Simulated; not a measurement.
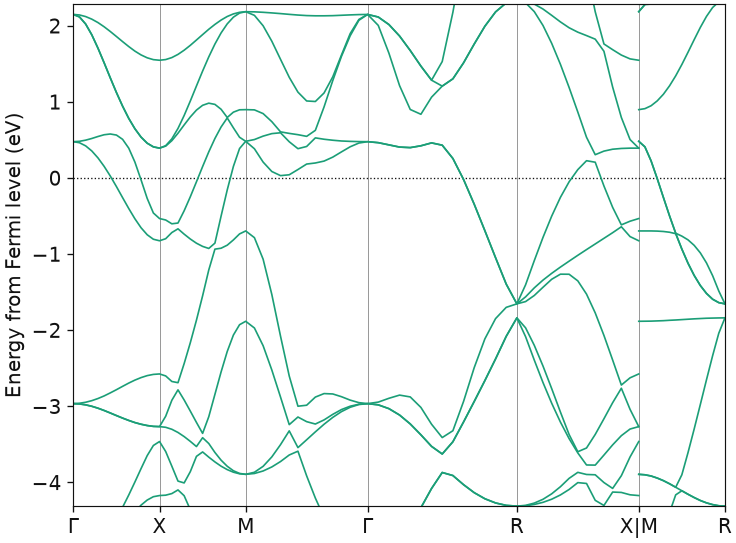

Band structure. Energies are counted from the Fermi level.

### Which Bravais lattice do the labels of the path belong to?

A simple cubic lattice: the path Γ–X–M–Γ–R–X|M–R runs through the special points of its Brillouin zone.

Calculation on CsCl-type TiPd, space group Pm-3m (No. 221), 2 atoms in the cell; cubic a = 3.180 Å.

PBEsol, built-in PAW, no spin polarisation, no spin-orbit coupling, 8×8×8 k mesh, 420 eV cutoff, Fermi-Dirac smearing of 0.05 eV.

### Is there a gap at the Fermi level?

A metal: bands cross the Fermi level along this path.

The PAW data sets were made with another functional. With so many states at the Fermi level a magnetic or distorted state may lie lower. The cell is at −7 GPa in this functional. Bands are joined in order of energy, so crossings between the computed points show as kinks or gaps.

Cost: the PBEsol band structure behind this (2 atoms in its input) took 2 s (wall time) on 2 threads of AMD EPYC 7R13 (Zen 3), with a peak memory of 0.35 GiB. The host was shared, so the time is rough. The program was a development build.
